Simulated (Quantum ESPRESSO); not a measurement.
# The (110) face of bcc K (4-atom slab): surface electronic structure, part 6 of 7

How far below the vacuum do the levels of the (110) face of bcc K (4-atom slab) lie, and where along the normal do they sit?

Quantum ESPRESSO 7.5; DFT, PBE, plane waves, ultrasoft GBRV pseudopotentials, scalar-relativistic.

So far, work function, upper face (eV): step 7 (planar potential and vacuum level) 2.40.

### 8. Projected DOS and spectra

projwfc.x splits the states by atom and shell, which the spectra need, since each shell has its own cross section.

The input, projwfc.in:

```
&projwfc
  prefix = 'pes'
  outdir = './tmp'
  filpdos = 'pes'
  ngauss = 0
  degauss = 0.01102
  DeltaE = 0.05
  Emin = -29.68
  Emax = 12.32
/
```

Command:

```
$ OMP_NUM_THREADS=1 mpirun -n 4 projwfc.x -in projwfc.in > projwfc.out
```

Log:

```text
[banner, memory and clock lines left out]
Program PROJWFC v.7.5 starts

          URL

     ./tmp/pes.save/

     IMPORTANT: XC functional enforced from input :
     Exchange-correlation= PBE
                           (   1   4   3   4   0   0   0)
     Any further DFT definition will be discarded
     Please, verify this is what you really want

     negative rho (up, down):  1.462E-08 0.000E+00

     Gaussian broadening (read from input): ngauss,degauss=   0    0.011020

     Calling projwave ....
     one sub-group per band group will be used

     linear algebra parallelized on   4 procs

  Problem Sizes
  natomwfc =           32
  nx       =           16
  nbnd     =           34
  nkstot   =          100
  npwx     =         3394
  nkb      =           72

     Atomic states used for projection
     (read from pseudopotential files):

     state #   1: atom   1 (K  ), wfc  1 (l=0 m= 1)
     state #   2: atom   1 (K  ), wfc  2 (l=1 m= 1)
     state #   3: atom   1 (K  ), wfc  2 (l=1 m= 2)
     state #   4: atom   1 (K  ), wfc  2 (l=1 m= 3)
     state #   5: atom   1 (K  ), wfc  3 (l=0 m= 1)
     state #   6: atom   1 (K  ), wfc  4 (l=1 m= 1)
     state #   7: atom   1 (K  ), wfc  4 (l=1 m= 2)
     state #   8: atom   1 (K  ), wfc  4 (l=1 m= 3)
     state #   9: atom   2 (K  ), wfc  1 (l=0 m= 1)
     state #  10: atom   2 (K  ), wfc  2 (l=1 m= 1)
     state #  11: atom   2 (K  ), wfc  2 (l=1 m= 2)
     state #  12: atom   2 (K  ), wfc  2 (l=1 m= 3)
     state #  13: atom   2 (K  ), wfc  3 (l=0 m= 1)
     state #  14: atom   2 (K  ), wfc  4 (l=1 m= 1)
     state #  15: atom   2 (K  ), wfc  4 (l=1 m= 2)
     state #  16: atom   2 (K  ), wfc  4 (l=1 m= 3)
[...]
state #  25: atom   4 (K  ), wfc  1 (l=0 m= 1)
     state #  26: atom   4 (K  ), wfc  2 (l=1 m= 1)
     state #  27: atom   4 (K  ), wfc  2 (l=1 m= 2)
     state #  28: atom   4 (K  ), wfc  2 (l=1 m= 3)
     state #  29: atom   4 (K  ), wfc  3 (l=0 m= 1)
     state #  30: atom   4 (K  ), wfc  4 (l=1 m= 1)
     state #  31: atom   4 (K  ), wfc  4 (l=1 m= 2)
     state #  32: atom   4 (K  ), wfc  4 (l=1 m= 3)

 k =   0.0000000000  0.0000000000  0.0000000000
==== e(   1) =   -31.99396 eV ====
     psi = 0.491*[#   1]+0.491*[#  25]+0.006*[#  14]+0.006*[#  22]+0.002*[#  13]
          +0.002*[#  21]+0.001*[#   5]+0.001*[#  29]
    |psi|^2 = 1.000
==== e(   2) =   -31.99396 eV ====
     psi = 0.489*[#   1]+0.489*[#  25]+0.009*[#  14]+0.009*[#  22]+0.001*[#   5]
          +0.001*[#  29]
    |psi|^2 = 1.000
==== e(   3) =   -31.78859 eV ====
     psi = 0.482*[#   9]+0.482*[#  17]+0.007*[#   6]+0.007*[#  14]+0.007*[#  22]
          +0.007*[#  30]+0.002*[#  13]+0.002*[#  21]+0.002*[#   5]+0.002*[#  29]

    |psi|^2 = 1.000
==== e(   4) =   -31.78622 eV ====
     psi = 0.488*[#   9]+0.488*[#  17]+0.007*[#  14]+0.007*[#  22]+0.004*[#   6]
          +0.004*[#  30]
    |psi|^2 = 1.000
==== e(   5) =   -15.48538 eV ====
     psi = 0.491*[#   2]+0.491*[#  26]+0.004*[#  10]+0.004*[#  18]+0.003*[#  14]
          +0.003*[#  22]+0.001*[#  13]+0.001*[#  21]
    |psi|^2 = 1.000
==== e(   6) =   -15.48527 eV ====
     psi = 0.492*[#   2]+0.492*[#  26]+0.003*[#  14]+0.003*[#  22]+0.003*[#  10]
          +0.003*[#  18]
    |psi|^2 = 1.000
==== e(   7) =   -15.43572 eV ====
     psi = 0.324*[#   4]+0.324*[#  28]+0.162*[#   3]+0.162*[#  27]+0.009*[#   8]
          +0.009*[#  32]+0.005*[#   7]+0.005*[#  31]
    |psi|^2 = 1.000
==== e(   8) =   -15.43558 eV ====
     psi = 0.324*[#   4]+0.324*[#  28]+0.162*[#   3]+0.162*[#  27]+0.009*[#   8]
          +0.009*[#  32]+0.005*[#   7]+0.005*[#  31]
    |psi|^2 = 1.000
==== e(   9) =   -15.42995 eV ====
     psi = 0.326*[#   3]+0.326*[#  27]+0.163*[#   4]+0.163*[#  28]+0.007*[#   7]
          +0.007*[#  31]+0.004*[#   8]+0.004*[#  32]
    |psi|^2 = 1.000
==== e(  10) =   -15.42989 eV ====
     psi = 0.326*[#   3]+0.326*[#  27]+0.163*[#   4]+0.163*[#  28]+0.007*[#   7]
          +0.007*[#  31]+0.004*[#   8]+0.004*[#  32]
    |psi|^2 = 1.000
==== e(  11) =   -15.28104 eV ====
     psi = 0.488*[#  10]+0.488*[#  18]+0.004*[#   2]+0.004*[#  26]+0.004*[#  14]
          +0.004*[#  22]+0.002*[#   6]+0.002*[#  30]+0.001*[#  13]+0.001*[#  21]

    |psi|^2 = 1.000
==== e(  12) =   -15.25009 eV ====
     psi = 0.325*[#  12]+0.325*[#  20]+0.162*[#  11]+0.162*[#  19]+0.008*[#  16]
          +0.008*[#  24]+0.004*[#  15]+0.004*[#  23]
    |psi|^2 = 1.000
==== e(  13) =   -15.24383 eV ====
     psi = 0.488*[#  10]+0.488*[#  18]+0.003*[#   6]+0.003*[#  14]+0.003*[#  22]
          +0.003*[#  30]+0.003*[#   2]+0.003*[#  26]+0.002*[#   5]+0.002*[#  29]
          +0.001*[#  13]+0.001*[#  21]
    |psi|^2 = 1.000
==== e(  14) =   -15.23767 eV ====
     psi = 0.323*[#  12]+0.323*[#  20]+0.162*[#  11]+0.162*[#  19]+0.010*[#  16]
          +0.010*[#  24]+0.005*[#  15]+0.005*[#  23]
    |psi|^2 = 1.000
==== e(  15) =   -15.23105 eV ====
     psi = 0.324*[#  11]+0.324*[#  19]+0.162*[#  12]+0.162*[#  20]+0.009*[#  15]
          +0.009*[#  23]+0.004*[#  16]+0.004*[#  24]
    |psi|^2 = 1.000
==== e(  16) =   -15.23100 eV ====
     psi = 0.328*[#  11]+0.328*[#  19]+0.164*[#  12]+0.164*[#  20]+0.006*[#  15]
          +0.006*[#  23]+0.003*[#  16]+0.003*[#  24]
    |psi|^2 = 1.000
[...]
+0.018*[#  30]+0.007*[#   9]+0.007*[#  17]+0.003*[#  14]+0.003*[#  22]
          +0.002*[#   1]+0.002*[#  25]
[...]
+0.095*[#  21]+0.005*[#   1]+0.005*[#  25]+0.004*[#   6]+0.004*[#  30]
          +0.003*[#   9]+0.003*[#  17]
[...]
+0.065*[#  21]+0.036*[#   6]+0.036*[#  30]+0.003*[#   1]+0.003*[#  25]
          +0.003*[#  10]+0.003*[#  18]+0.003*[#   9]+0.003*[#  17]
[...]
+0.120*[#  29]+0.012*[#  14]+0.012*[#  22]+0.002*[#   2]+0.002*[#  26]
          +0.002*[#   9]+0.002*[#  17]
[...]
+0.006*[#  18]+0.005*[#   5]+0.005*[#  29]+0.003*[#  13]+0.003*[#  21]
          +0.002*[#   2]+0.002*[#  26]
[...]
+0.020*[#  29]+0.003*[#   9]+0.003*[#  17]+0.001*[#  10]+0.001*[#  18]

[...]
+0.044*[#  21]+0.013*[#   6]+0.013*[#  30]+0.003*[#   9]+0.003*[#  17]
          +0.002*[#   1]+0.002*[#  25]+0.002*[#   2]+0.002*[#  26]
[...]
+0.019*[#  21]+0.007*[#   5]+0.007*[#  29]+0.002*[#   9]+0.002*[#  17]

[...]
+0.014*[#  29]+0.002*[#   1]+0.002*[#   9]+0.002*[#  17]+0.002*[#  25]
          +0.002*[#  10]+0.002*[#  18]
[...]
psi = 0.003*[#   5]+0.003*[#  29]
[...]
psi = 0.001*[#   8]+0.001*[#  32]
[...]
psi = 0.003*[#  13]+0.003*[#  21]
[...]
+0.001*[#  13]+0.001*[#  21]
[...]
psi = 0.009*[#   8]+0.009*[#  32]+0.006*[#  16]+0.006*[#  24]
[...]
psi = 0.002*[#  16]+0.002*[#  24]
[...]
+0.001*[#  22]
[...]
+0.001*[#   8]+0.001*[#  32]
[...]
+0.001*[#  14]+0.001*[#  22]
[...]
k =   0.0000000000  0.1515228886  0.0000000000
[...]
+0.006*[#  22]
[...]
+0.006*[#  22]
[...]
+0.003*[#  22]
[...]
+0.003*[#  18]
[...]
+0.001*[#  11]+0.001*[#  13]+0.001*[#  19]+0.001*[#  21]
[...]
+0.002*[#  16]+0.002*[#  24]+0.001*[#   2]+0.001*[#  26]
[...]
+0.001*[#  13]+0.001*[#  21]+0.001*[#   8]+0.001*[#  32]
[...]
+0.001*[#   9]+0.001*[#  17]
[...]
+0.001*[#   7]+0.001*[#  31]
[...]
+0.003*[#  15]+0.003*[#  23]+0.003*[#  14]+0.003*[#  22]
[...]
k =   0.0000000000  0.2272843329  0.0000000000
[...]
+0.001*[#  21]+0.001*[#  24]+0.001*[#   2]+0.001*[#  26]
[...]
+0.001*[#   6]+0.001*[#  30]
[...]
+0.001*[#   2]+0.001*[#  26]+0.001*[#  16]+0.001*[#  24]
[...]
+0.004*[#   5]+0.004*[#  29]+0.002*[#  15]+0.002*[#  23]
[...]
+0.005*[#   5]+0.005*[#  29]+0.001*[#   2]+0.001*[#  26]
[...]
+0.003*[#   1]+0.003*[#  25]+0.001*[#   7]+0.001*[#  31]
[...]
+0.003*[#   9]+0.003*[#  17]+0.002*[#  14]+0.002*[#  22]
[...]
+0.002*[#   5]+0.002*[#  29]+0.001*[#   9]+0.001*[#  17]
[...]
k =   0.0000000000  0.3030457772  0.0000000000
[...]
+0.005*[#   1]+0.005*[#  25]+0.002*[#   9]+0.002*[#  17]
[...]
+0.003*[#   5]+0.003*[#  29]+0.002*[#  16]+0.002*[#  24]
[...]
k =   0.0000000000  0.3788072215  0.0000000000
[...]
k =   0.0000000000  0.4545686657  0.0000000000
[...]
psi = 0.496*[#   9]+0.496*[#  17]+0.002*[#   8]+0.002*[#  32]
[...]
k =   0.0000000000 -0.5303301100  0.0000000000
[...]
psi = 0.497*[#   1]+0.497*[#  25]+0.002*[#  16]+0.002*[#  24]
[...]
psi = 0.497*[#   1]+0.497*[#  25]+0.002*[#  16]+0.002*[#  24]
[...]
k =   0.0714285714  0.1010152337  0.0000000000
[...]
k =   0.0714285714  0.1767766780  0.0000000000
[...]
k =   0.0714285714  0.2525381222  0.0000000000
[...]
psi = 0.496*[#   4]+0.496*[#  28]+0.001*[#   5]+0.001*[#  29]
[...]
psi = 0.492*[#   3]+0.492*[#  27]+0.006*[#   7]+0.006*[#  31]
[...]
psi = 0.493*[#   3]+0.493*[#  27]+0.006*[#   7]+0.006*[#  31]
[...]
k =   0.0714285714  0.3282995665  0.0000000000
[...]
psi = 0.150*[#   5]+0.150*[#  29]+0.116*[#  14]+0.116*[#  22]+0.107*[#   
[... cut ...]
[#  15]+0.005*[#  23]+0.002*[#   2]+0.001*[#   6]
          +0.002*[#  26]+0.001*[#  30]
[...]
+0.001*[#   1]+0.001*[#  25]
[...]
+0.001*[#  10]+0.001*[#  18]
[...]
+0.016*[#  13]+0.016*[#  21]+0.008*[#   7]+0.008*[#  31]
[...]
+0.003*[#  15]+0.003*[#  23]
[...]
+0.010*[#  15]+0.010*[#  23]+0.010*[#   7]+0.010*[#  31]
[...]
+0.002*[#   7]+0.002*[#  31]
[...]
+0.002*[#  15]+0.002*[#  23]+0.001*[#   6]+0.001*[#  30]
[...]
+0.002*[#   5]+0.002*[#  14]+0.002*[#  22]+0.002*[#  29]
[...]
k =   0.4285714286  0.3788070691  0.0000000000
[...]
+0.002*[#  29]+0.001*[#  15]
[...]
psi = 0.496*[#   2]+0.496*[#  26]+0.001*[#  15]+0.001*[#  23]
[...]
psi = 0.497*[#   4]+0.497*[#  28]
[...]
psi = 0.497*[#   4]+0.497*[#  28]
[...]
+0.003*[#  17]+0.002*[#  11]+0.002*[#  19]+0.001*[#   1]
[...]
+0.001*[#  32]
[...]
+0.004*[#  16]+0.004*[#  24]+0.003*[#   7]+0.003*[#  31]
[...]
+0.001*[#  31]
[...]
+0.005*[#   7]+0.005*[#  31]+0.005*[#  16]+0.005*[#  24]
[...]
+0.001*[#  16]+0.001*[#  24]
[...]
+0.002*[#   6]+0.002*[#  16]+0.002*[#  24]+0.002*[#  30]
[...]
k =   0.4285714286  0.4545685134  0.0000000000
[...]
+0.003*[#  32]+0.001*[#  16]+0.001*[#  24]
[...]
+0.003*[#  32]+0.001*[#  16]+0.001*[#  24]
[...]
+0.001*[#  23]+0.001*[#   8]+0.001*[#  32]
[...]
+0.006*[#  21]+0.001*[#   6]+0.001*[#  30]
[...]
+0.002*[#  31]
[...]
+0.002*[#  31]
[...]
psi = 0.496*[#   2]+0.496*[#  26]+0.001*[#  15]+0.001*[#  23]
[...]
psi = 0.496*[#   2]+0.496*[#  26]
[...]
+0.001*[#  18]
[...]
psi = 0.480*[#   4]+0.480*[#  28]+0.017*[#   3]+0.017*[#  27]
[...]
+0.011*[#  20]+0.004*[#  15]+0.004*[#  23]
[...]
+0.001*[#   6]+0.001*[#  30]
[...]
psi = 0.296*[#  12]+0.296*[#  20]+0.201*[#  10]+0.201*[#  18]
    |psi|^2 = 1.000
==== e(  14) =   -15.26908 eV ====
     psi = 0.435*[#  12]+0.435*[#  20]+0.037*[#  11]+0.037*[#  19]+0.026*[#  10]
          +0.026*[#  18]
    |psi|^2 = 1.000
==== e(  15) =   -15.25323 eV ====
     psi = 0.272*[#  10]+0.272*[#  18]+0.190*[#  12]+0.190*[#  20]+0.032*[#  11]
[...]
|psi|^2 = 1.000
==== e(  16) =   -15.24361 eV ====
     psi = 0.447*[#  10]+0.447*[#  18]+0.037*[#  12]+0.037*[#  20]+0.010*[#  11]
          +0.010*[#  19]+0.002*[#  14]+0.002*[#  22]
    |psi|^2 = 1.000
==== e(  17) =     0.76950 eV ====
     psi = 0.255*[#  15]+0.255*[#  23]+0.094*[#  13]+0.094*[#  21]+0.089*[#   7]
[...]
+0.004*[#  11]+0.004*[#  19]+0.002*[#  16]+0.002*[#  24]+0.001*[#   3]
          +0.001*[#  27]
    |psi|^2 = 0.964
==== e(  18) =     1.05893 eV ====
     psi = 0.214*[#   7]+0.214*[#  31]+0.139*[#  16]+0.139*[#  24]+0.069*[#  13]
          +0.069*[#  21]+0.019*[#   8]+0.019*[#  32]+0.010*[#  14]+0.010*[#  22]
          +0.008*[#   5]+0.008*[#  29]+0.004*[#  15]+0.004*[#  23]+0.003*[#   3]
          +0.003*[#  27]+0.002*[#   9]+0.002*[#  17]
    |psi|^2 = 0.941
==== e(  19) =     1.07528 eV ====
     psi = 0.228*[#  15]+0.228*[#  23]+0.077*[#   5]+0.077*[#  29]+0.046*[#   7]
          +0.046*[#  31]+0.044*[#  16]+0.044*[#  24]+0.043*[#   8]+0.043*[#  32]
          +0.018*[#  14]+0.018*[#  22]+0.014*[#   6]+0.014*[#  30]+0.003*[#  11]
          +0.003*[#  19]
    |psi|^2 = 0.950
==== e(  20) =     1.34310 eV ====
     psi = 0.144*[#   7]+0.144*[#  31]+0.125*[#   8]+0.125*[#  32]+0.058*[#  15]
          +0.058*[#  23]+0.051*[#  16]+0.051*[#  24]+0.046*[#  14]+0.046*[#  22]
          +0.017*[#   5]+0.017*[#  29]+0.011*[#  13]+0.011*[#  21]+0.010*[#   6]
          +0.010*[#  30]+0.001*[#   3]+0.001*[#  27]
    |psi|^2 = 0.931
==== e(  21) =     1.59753 eV ====
     psi = 0.123*[#   7]+0.123*[#  31]+0.085*[#   5]+0.085*[#  29]+0.072*[#   8]
          +0.072*[#  32]+0.058*[#  16]+0.058*[#  24]+0.038*[#  14]+0.038*[#  22]
          +0.033*[
```

It took 2.9 s on 4 MPI ranks of Intel Xeon 6975P-C (Granite Rapids), shared host.

This step gave:

```yaml
share_of_occupied_states_in_no_projected_shell: 0.0016 of the occupied states in the window
dos_at_the_fermi_level: 3.323 states/eV/cell
```

The DOS has structure finer than the step of the table below, so its rows give means over 2 eV, whole bins alone (the curve runs from -17.8 to 3.62 eV). Peaks (eV: height): total -15.7: 56.5, 3.2: 10.7; K 4p 1.5: 4.91; K 4s -1.0: 1.16, -0.1: 1.30, 2.5: 0.967; K 3p -15.7: 55.9.

The DOS by E, zero at the Fermi level; means over each step; values in states/eV/cell:

```
E (eV)  total   K 4p    K 4s  K 3p
   -16   12.0  0.110  0.0135  11.9
   -14      0      0       0     0
   -12      0      0       0     0
   -10      0      0       0     0
    -8      0      0       0     0
    -6      0      0       0     0
    -4      0      0       0     0
    -2  0.684  0.251   0.431     0
     0   3.35   2.16    1.07     0
     2   6.85   3.84   0.859     0
```

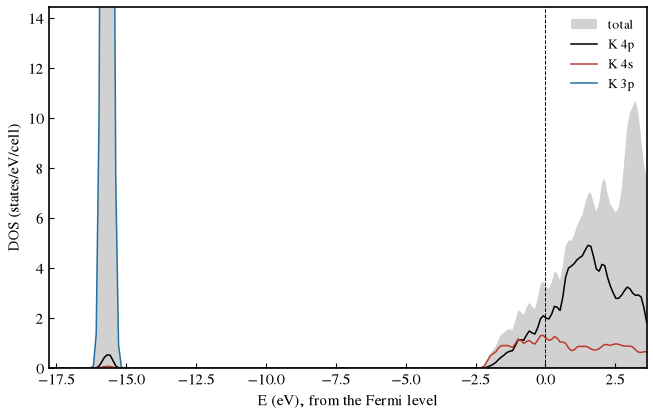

DOS against E. The peaks of deep states run off the scale.

Sums over each group's atoms; a table of it gives point samples, which can step over narrow peaks. Table of DOS of the group by E, zero at the Fermi level; 7 of 12 lines; values in states/eV:

```
E (eV)  layer 1: K 4p  other layers: K 4p  layer 2: K 4p  layer 3: K 4p  layer 1: K 4s  other layers: K 4s  layer 2: K 4s
   -16         0.0313              0.0313         0.0206         0.0206        0.00452             0.00452        0.00236
   -14              0                   0              0              0              0                   0              0
   -12              0                   0              0              0              0                   0              0
   -10              0                   0              0              0              0                   0              0
    -8              0                   0              0              0              0                   0              0
    -6              0                   0              0              0              0                   0              0
    -4              0                   0              0              0              0                   0              0
    -2         0.0181              0.0181         0.0234         0.0234         0.0646              0.0646          0.138
     0          0.536               0.536          0.463          0.463          0.318               0.318          0.285
     2           1.06                1.06          0.962          0.962          0.209               0.209          0.214
```

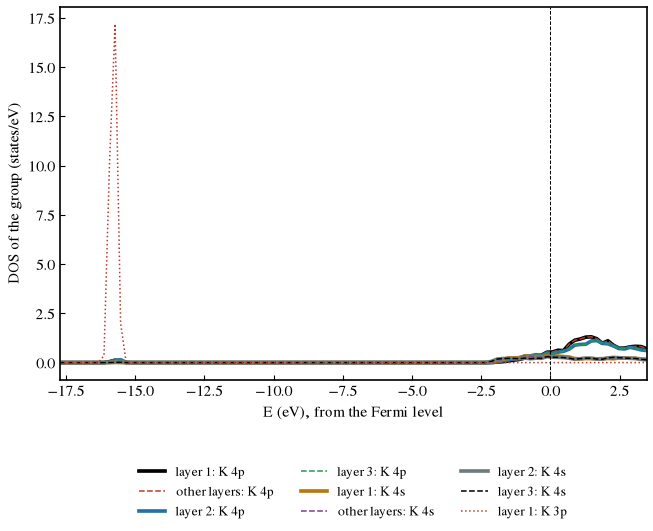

DOS of the group, plotted against E.

Simulated valence spectra by photon energy, shown to 13 eV, since a deeper line would dwarf them at some energies; the 100 % can be that line's tail at the edge; this run's widths, added to any smearing of the DOS itself: Gaussian 0.2 eV, Lorentzian 0.2 eV plus 0.03 an eV of depth. Intensity against binding energy, zero at the Fermi level; values in % of the maximum within 13 eV:

```
binding energy (eV)  21.2 eV  100 eV  1253.6 eV  1486.7 eV  8047.8 eV
                  0     61.9    25.3       31.8       35.5       61.9
                  2     27.6    12.0       18.6       21.0       39.5
                  4    0.774    6.02       5.94       5.98       2.86
                  6    0.266    8.47       8.22       8.22       3.18
                  8    0.135    13.3       12.9       12.9       4.72
                 10   0.0814    24.0       23.4       23.4       8.44
                 12        -    56.1       55.4       55.4       19.9
```

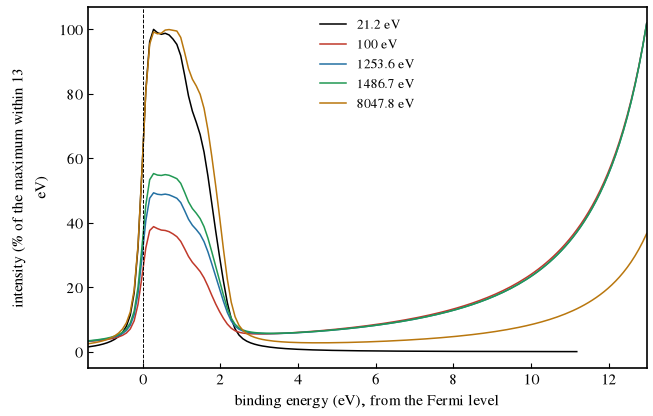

Intensity against binding energy.

Maxima picked by a test of local sharpness, so broad peaks and shoulders can be missing; peaks within 0.45 eV of a curve's cut are left out. Valence peaks, by row:

```
photon energy (eV)  binding energy (eV)  height (% of the maximum within 13 eV)  main shell  its share (%)
              21.2                0.601                                    98.8        K 4s          80.24
              21.2                0.251                                     100        K 4s          76.54
               100                15.75                                    6136        K 3p          99.97
               100                0.251                                   38.87        K 4s          58.22
              1254                 15.7                                    5668        K 3p          99.96
              1254                0.251                                   49.32        K 4s          73.93
              1487                 15.7                                    5653        K 3p          99.96
              1487                0.601                                   54.98        K 4s          78.76
              1487                0.251                                   55.29        K 4s          76.79
              8048                 15.7                                    2006        K 3p          99.87
              8048                0.651                                     100        K 4s          95.84
              8048                0.301                                   99.23        K 4s          95.41
```

Window up to 3.6 eV. Shell moments, by row:

```
element  shell  occupied states an atom  centre of occupied part (eV)  rms width of occupied part (eV)  centre up to the window's top (eV)  rms width up to the window's top (eV)
      K     4s                   0.4988                        -1.124                            1.802                              0.6516                                  1.971
      K     3p                     5.94                        -15.68                           0.1484                              -15.68                                 0.1484
      K     4p                   0.5507                        -2.175                            4.529                                1.22                                  2.432
```

The spectra weight each projected shell by its atomic cross section (Dirac–Hartree–Slater) and angular factor, for linear light with the analyser at 10° from the polarisation. Broadening, on top of any smearing of the DOS itself: a Gaussian of 0.2 eV and a Lorentzian of 0.2 eV plus 0.03 times the binding energy (full widths), Fermi edge at 300 K. Each atom is damped by exp[−depth/(λ cos θ)], θ = 75° from the normal, λ from the universal curve. Curves are cut 10 eV under the photon energy, above any shell that the free atom's threshold puts out of reach, or at the lower edge of the window: 11.2 eV at 21.2 eV, 17.8 eV at 100 eV, 17.8 eV at 1253.6 eV, 17.8 eV at 1486.7 eV and 17.8 eV at 8047.8 eV. Dipole terms alone, which is rough above 3 keV; no background, satellites or final-state effects.

Share of each shell in the spectrum's area (%), by photon energy:

```
shell  21.2 eV  100 eV  1253.6 eV  1486.7 eV  8047.8 eV
 K 4s     82.8     0.6        1.0        1.2        7.2
 K 3p      0.0    99.1       98.7       98.6       92.6
 K 4p     17.2     0.3        0.2        0.2        0.2
```

At the Fermi level the DOS is 3.32 states/eV a cell, and on the broadened curves K 4p holds 61 % of the total there.

(Part 6 of 7 ends here.)

[Logs are printed without paths, hosts, clocks, repeated set-up lines and the standing remarks that a program may print on its own settings, such as how far it seeks lower states.]

[Hosts, paths, dates, database ids (printed as entryN), source tags and the programs' standing remarks are cut or masked in the printed files.]

[Maps of the electrostatic potential energy from the unnamed code leave out the sawtooth potential of an applied field or a dipole correction, so their vacuum need not be flat; work functions include it.]
